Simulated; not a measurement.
# BeBr+ (singlet): PBE, BLYP, r2SCAN, B97M-V, PBE0, B3LYP, wB97M-V, B2PLYP over vertical gaps between states, def2-QZVPP

How well do these functionals follow the top wave-function level for BeBr+ (singlet) over vertical gaps between states?

Computed with an electronic-structure code, Gaussian basis. Level: def2-QZVPP, all electrons in the functionals, frozen cores in the correlation of double hybrids and RPA.

The runs, in order: PBE, BLYP, r2SCAN, B97M-V, PBE0, B3LYP, wB97M-V, B2PLYP, at charge 1, singlet; charge 1, triplet.

4 further runs of the same task are left out: 4 set aside as unsound or not needed.

## (1) The system

The geometry is a PBE0/def2-TZVP stationary point (not a proven minimum). No spin-orbit coupling is included. The filled d shell of Br may be among the frozen orbitals whatever the setting's name suggests; the logs give the count.

2 atoms, charge 1, spin multiplicity 1.

Atoms are counted from 1 here; the program's logs count them from 0.

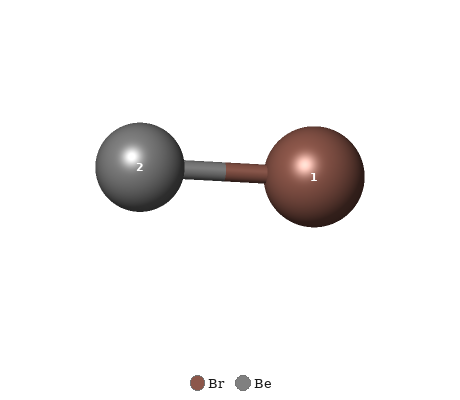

The geometry (bromine brown, beryllium grey); atoms are numbered from 1 in the order of the file.

No dispersion term is added; B97M-V, wB97M-V hold VV10 nonlocal correlation. B3LYP takes the VWN-RPA correlation.

The geometry shown and the zero of energy belong to the point charge 1, singlet. The yardstick, RCCSD(T), and other wave-function levels (R restricted, U unrestricted, valence and pair active spaces) come from earlier runs.

## (2) PBE, charge 1, singlet

in.yaml

```yaml
crystal:
  periodic: [false, false, false]
  atoms:
    - {symbol: Br, position_ang: [0.000000, 0.000000, 0.000000]}
    - {symbol: Be, position_ang: [0.000000, 0.000000, 1.872400]}
basis:
  gaussian: {orbitals: "def2-QZVPP.json"}
total_charge: 1
hamiltonian: {xc: {name: PBE}}
output: {orbitals: {seedname: orbitals}}
```

Launch:

```
$ dft run in.yaml --threads 1 --pin off --events-out ev --progress --plain --max-ram 2393MiB
```

The log of the run:

```text
Functional definition: PBE
  name "PBE"
  cite "Perdew, Burke & Ernzerhof, Phys. Rev. Lett. 77, 3865 (1996) doi:10.1103/PhysRevLett.77.3865"
  parent pbe
  parameter kappa = 0.804
  parameter beta = 0.06672455060314922
  exchange = pbe_x(kappa = kappa, mu = beta*pi^2/3)
  correlation = pbe_c(beta = beta)
637 factors; their error is unknown
mean field evaluation 1: about -70424.4949 eV, gradient 4.1e1 eV
mean field evaluation 2: about -70372.8137 eV, gradient 1.2e2 eV
mean field evaluation 4: about -70428.8858 eV, gradient 1.3e1 eV
mean field evaluation 8: about -70429.2905 eV, gradient 1.4e-1 eV
mean field -70429.29054027 eV, -2588.2286886672 hartree, gradient 2.4e-5 eV, S^2 0.000000; 0 other end points of the search recorded, 0 dependent functions left out
reference -70429.29057278 eV, -2588.2286898621 hartree; 19, 19 occupied and 106, 106 virtual orbitals, 637 factors
Total energy: -70429.29057278 eV, -2588.2286898621 hartree
```

Run time: 1.4 s. Hardware: 1 thread of Arm Neoverse V2, shared host.

## (3) PBE, charge 1, triplet

in.yaml, as its differences from that of step 2:

```diff
@@ -8,2 +8,3 @@
 total_charge: 1
+magnetization: {spin_polarized: true, initial_magnetization: 2}
 hamiltonian: {xc: {name: PBE}}
```

Same command.

The log of the run:

```text
Functional definition: PBE
  name "PBE"
  cite "Perdew, Burke & Ernzerhof, Phys. Rev. Lett. 77, 3865 (1996) doi:10.1103/PhysRevLett.77.3865"
  parent pbe
  parameter kappa = 0.804
  parameter beta = 0.06672455060314922
  exchange = pbe_x(kappa = kappa, mu = beta*pi^2/3)
  correlation = pbe_c(beta = beta)
637 factors; their error is unknown
mean field evaluation 1: about -70424.6549 eV, gradient 1.6e1 eV
mean field evaluation 2: about -70424.7447 eV, gradient 2.1e1 eV
mean field evaluation 4: about -70425.9107 eV, gradient 1.4e0 eV
mean field evaluation 8: about -70425.9095 eV, gradient 9.9e-2 eV
mean field evaluation 16: about -70423.1240 eV, gradient 9.0e0 eV
mean field -70425.90947881 eV, -2588.1044369504 hartree, gradient 2.9e-5 eV, S^2 2.002441; 3 other end points of the search recorded, 0 dependent functions left out
reference -70425.90952001 eV, -2588.1044384645 hartree; 20, 18 occupied and 105, 107 virtual orbitals, 637 factors
Total energy: -70425.90952001 eV, -2588.1044384645 hartree
```

Wall time 3.7 s (1 thread of Arm Neoverse V2, shared host).

From the report: ⟨S²⟩ of the determinant 2.002 (pure triplet: 2.00).

From charge 1, singlet: +326.2 kJ/mol.

## (4) BLYP, charge 1, singlet

in.yaml, as its differences from that of step 3:

```diff
@@ -8,4 +8,2 @@
 total_charge: 1
-magnetization: {spin_polarized: true, initial_magnetization: 2}
-hamiltonian: {xc: {name: PBE}}
-output: {orbitals: {seedname: orbitals}}
+hamiltonian: {xc: {name: BLYP}}
```

The command is unchanged.

The log of the run:

```text
Functional definition: BLYP
  name "BLYP"
  cite "Becke, Phys. Rev. A 38, 3098 (1988) doi:10.1103/PhysRevA.38.3098"
  cite "Lee, Yang & Parr, Phys. Rev. B 37, 785 (1988) doi:10.1103/PhysRevB.37.785"
  parameter beta = 0.0042
  parameter a = 0.04918
  parameter b = 0.132
  parameter c = 0.2533
  parameter d = 0.349
  exchange = b88_x(beta = beta)
  correlation = lyp_c(a = a, b = b, c = c, d = d)
637 factors; their error is unknown
mean field evaluation 1: about -70436.2143 eV, gradient 4.2e1 eV
mean field evaluation 2: about -70377.8581 eV, gradient 1.2e2 eV
mean field evaluation 4: about -70440.8511 eV, gradient 1.5e1 eV
mean field evaluation 8: about -70441.4072 eV, gradient 1.4e-1 eV
mean field -70441.40723223 eV, -2588.6739688838 hartree, gradient 2.3e-5 eV, S^2 0.000000; 0 other end points of the search recorded, 0 dependent functions left out
reference -70441.40747707 eV, -2588.6739778815 hartree; 19, 19 occupied and 106, 106 virtual orbitals, 637 factors
Total energy: -70441.40747707 eV, -2588.6739778815 hartree
```

Wall time 1.7 s (1 thread of Arm Neoverse V2, shared host).

## (5) BLYP, charge 1, triplet

in.yaml, as its differences from that of step 4:

```diff
@@ -8,2 +8,3 @@
 total_charge: 1
+magnetization: {spin_polarized: true, initial_magnetization: 2}
 hamiltonian: {xc: {name: BLYP}}
```

Launched as before.

The log of the run:

```text
Functional definition: BLYP
  name "BLYP"
  cite "Becke, Phys. Rev. A 38, 3098 (1988) doi:10.1103/PhysRevA.38.3098"
  cite "Lee, Yang & Parr, Phys. Rev. B 37, 785 (1988) doi:10.1103/PhysRevB.37.785"
  parameter beta = 0.0042
  parameter a = 0.04918
  parameter b = 0.132
  parameter c = 0.2533
  parameter d = 0.349
  exchange = b88_x(beta = beta)
  correlation = lyp_c(a = a, b = b, c = c, d = d)
637 factors; their error is unknown
mean field evaluation 1: about -70436.6957 eV, gradient 1.7e1 eV
mean field evaluation 2: about -70436.7474 eV, gradient 2.2e1 eV
mean field evaluation 4: about -70437.8779 eV, gradient 6.4e0 eV
mean field evaluation 8: about -70438.0478 eV, gradient 1.1e0 eV
mean field evaluation 16: about -70438.0450 eV, gradient 1.7e-3 eV
mean field evaluation 32: about -70435.9484 eV, gradient 8.1e0 eV
mean field -70438.04499264 eV, -2588.5504088577 hartree, gradient 3.1e-5 eV, S^2 2.001809; 2 other end points of the search recorded, 0 dependent functions left out
reference -70438.04524954 eV, -2588.5504182988 hartree; 20, 18 occupied and 105, 107 virtual orbitals, 637 factors
Total energy: -70438.04524954 eV, -2588.5504182988 hartree
```

Wall time 4.6 s (1 thread of Arm Neoverse V2, shared host).

From the report: ⟨S²⟩ of the determinant 2.002 (pure triplet: 2.00).

From charge 1, singlet: +324.4 kJ/mol.

## (6) r2SCAN, charge 1, singlet

in.yaml, as its differences from that of step 5:

```diff
@@ -8,3 +8,2 @@
 total_charge: 1
-magnetization: {spin_polarized: true, initial_magnetization: 2}
-hamiltonian: {xc: {name: BLYP}}
+hamiltonian: {xc: {name: r2SCAN}}
```

Same command.

The log of the run:

```text
Functional definition: r2SCAN
  name "r2SCAN"
  cite "Furness, Kaplan, Ning, Perdew & Sun, J. Phys. Chem. Lett. 11, 8208 (2020) doi:10.1021/acs.jpclett.0c02405"
  cite "Furness, Kaplan, Ning, Perdew & Sun, J. Phys. Chem. Lett. 11, 9248 (2020) doi:10.1021/acs.jpclett.0c03077"
  parent r2scan
  parameter k0 = 0.174
  parameter k1 = 0.065
  parameter a1 = 4.9479
  exchange = r2scan_x(k0 = k0, k1 = k1, a1 = a1)
  correlation = r2scan_c
637 factors; their error is unknown
mean field evaluation 1: about -70435.7713 eV, gradient 4.0e1 eV
mean field evaluation 2: about -70421.7008 eV, gradient 8.8e1 eV
mean field evaluation 4: about -70439.8948 eV, gradient 6.0e0 eV
mean field evaluation 8: about -70439.9537 eV, gradient 1.2e-1 eV
mean field -70439.95373673 eV, -2588.6205539092 hartree, gradient 1.4e-5 eV, S^2 0.000000; 0 other end points of the search recorded, 0 dependent functions left out
reference -70439.95374595 eV, -2588.6205542480 hartree; 19, 19 occupied and 106, 106 virtual orbitals, 637 factors
Total energy: -70439.95374595 eV, -2588.6205542480 hartree
```

It took 2.7 s on 1 thread of Arm Neoverse V2, shared host.

## (7) r2SCAN, charge 1, triplet

in.yaml, as its differences from that of step 6:

```diff
@@ -8,2 +8,3 @@
 total_charge: 1
+magnetization: {spin_polarized: true, initial_magnetization: 2}
 hamiltonian: {xc: {name: r2SCAN}}
```

Same command.

The log of the run:

```text
Functional definition: r2SCAN
  name "r2SCAN"
  cite "Furness, Kaplan, Ning, Perdew & Sun, J. Phys. Chem. Lett. 11, 8208 (2020) doi:10.1021/acs.jpclett.0c02405"
  cite "Furness, Kaplan, Ning, Perdew & Sun, J. Phys. Chem. Lett. 11, 9248 (2020) doi:10.1021/acs.jpclett.0c03077"
  parent r2scan
  parameter k0 = 0.174
  parameter k1 = 0.065
  parameter a1 = 4.9479
  exchange = r2scan_x(k0 = k0, k1 = k1, a1 = a1)
  correlation = r2scan_c
637 factors; their error is unknown
mean field evaluation 1: about -70435.4756 eV, gradient 1.6e1 eV
mean field evaluation 2: about -70435.9887 eV, gradient 1.8e1 eV
mean field evaluation 4: about -70436.6016 eV, gradient 5.7e-1 eV
mean field evaluation 8: about -70436.5918 eV, gradient 6.5e-3 eV
mean field evaluation 16: about -70436.5903 eV, gradient 2.6e-1 eV
mean field -70436.59184463 eV, -2588.4970066536 hartree, gradient 3.1e-5 eV, S^2 2.004676; 1 other end points of the search recorded, 0 dependent functions left out
reference -70436.59186118 eV, -2588.4970072616 hartree; 20, 18 occupied and 105, 107 virtual orbitals, 637 factors
Total energy: -70436.59186118 eV, -2588.4970072616 hartree
```

Run time: 9 s. Hardware: 1 thread of Arm Neoverse V2, shared host.

From the report: ⟨S²⟩ of the determinant 2.005 (pure triplet: 2.00).

From charge 1, singlet: +324.4 kJ/mol.

## (8) B97M-V, charge 1, singlet

in.yaml, as its differences from that of step 7:

```diff
@@ -8,3 +8,2 @@
 total_charge: 1
-magnetization: {spin_polarized: true, initial_magnetization: 2}
-hamiltonian: {xc: {name: r2SCAN}}
+hamiltonian: {xc: {name: B97M-V}}
```

Same command.

The log of the run, shortened:

```text
Functional definition: B97M-V
  name "B97M-V"
  cite "Mardirossian & Head-Gordon, J. Chem. Phys. 142, 074111 (2015) doi:10.1063/1.4907719"
  cite "Becke, J. Chem. Phys. 107, 8554 (1997) doi:10.1063/1.475007"
  cite "Vydrov & Van Voorhis, J. Chem. Phys. 133, 244103 (2010) doi:10.1063/1.3521275"
  # Of w^i u^j: cxij and so on, Table III.
[...]
  gx(w, u) = cx00 + cx01*u + cx02*u^2 + (cx10 + cx11*u)*w
  gss(w, u) = css00 + css02*u^2 + css10*w + (css32*w^3 + css42*w^4)*u^2
  gos(w, u) = cos00 + cos01*u + cos03*u^3 + cos10*w + cos32*w^3*u^2
[...]
      + integral(e_c_pw_mod_opposite_spin*gos(b97_w_opposite, b97_u_opposite)) + vv10(b, c)
637 factors; their error is unknown
[...]
mean field -70428.64464771 eV, -2588.2049525532 hartree, gradient 9.1e-6 eV, S^2 0.000000; 0 other end points of the search recorded, 0 dependent functions left out
reference -70428.64469284 eV, -2588.2049542121 hartree; 19, 19 occupied and 106, 106 virtual orbitals, 637 factors
Total energy: -70428.64469284 eV, -2588.2049542121 hartree
```

Run time: 4.8 s. Hardware: 1 thread of Arm Neoverse V2, shared host.

## (9) B97M-V, charge 1, triplet

in.yaml, as its differences from that of step 8:

```diff
@@ -8,2 +8,3 @@
 total_charge: 1
+magnetization: {spin_polarized: true, initial_magnetization: 2}
 hamiltonian: {xc: {name: B97M-V}}
```

The command is unchanged.

The log of the run, shortened:

```text
Functional definition: B97M-V
  name "B97M-V"
  cite "Mardirossian & Head-Gordon, J. Chem. Phys. 142, 074111 (2015) doi:10.1063/1.4907719"
  cite "Becke, J. Chem. Phys. 107, 8554 (1997) doi:10.1063/1.475007"
  cite "Vydrov & Van Voorhis, J. Chem. Phys. 133, 244103 (2010) doi:10.1063/1.3521275"
  # Of w^i u^j: cxij and so on, Table III.
[...]
  gx(w, u) = cx00 + cx01*u + cx02*u^2 + (cx10 + cx11*u)*w
  gss(w, u) = css00 + css02*u^2 + css10*w + (css32*w^3 + css42*w^4)*u^2
  gos(w, u) = cos00 + cos01*u + cos03*u^3 + cos10*w + cos32*w^3*u^2
[...]
      + integral(e_c_pw_mod_opposite_spin*gos(b97_w_opposite, b97_u_opposite)) + vv10(b, c)
637 factors; their error is unknown
[...]
mean field -70425.13788637 eV, -2588.0760814512 hartree, gradient 1.8e-5 eV, S^2 2.004236; 3 other end points of the search recorded, 0 dependent functions left out
reference -70425.13794542 eV, -2588.0760836210 hartree; 20, 18 occupied and 105, 107 virtual orbitals, 637 factors
Total energy: -70425.13794542 eV, -2588.0760836210 hartree
```

It took 15 s on 1 thread of Arm Neoverse V2, shared host; peak memory 0.25 GiB.

From the report: ⟨S²⟩ of the determinant 2.004 (pure triplet: 2.00).

From charge 1, singlet: +338.3 kJ/mol.

(Part 1 of 2 ends here.)
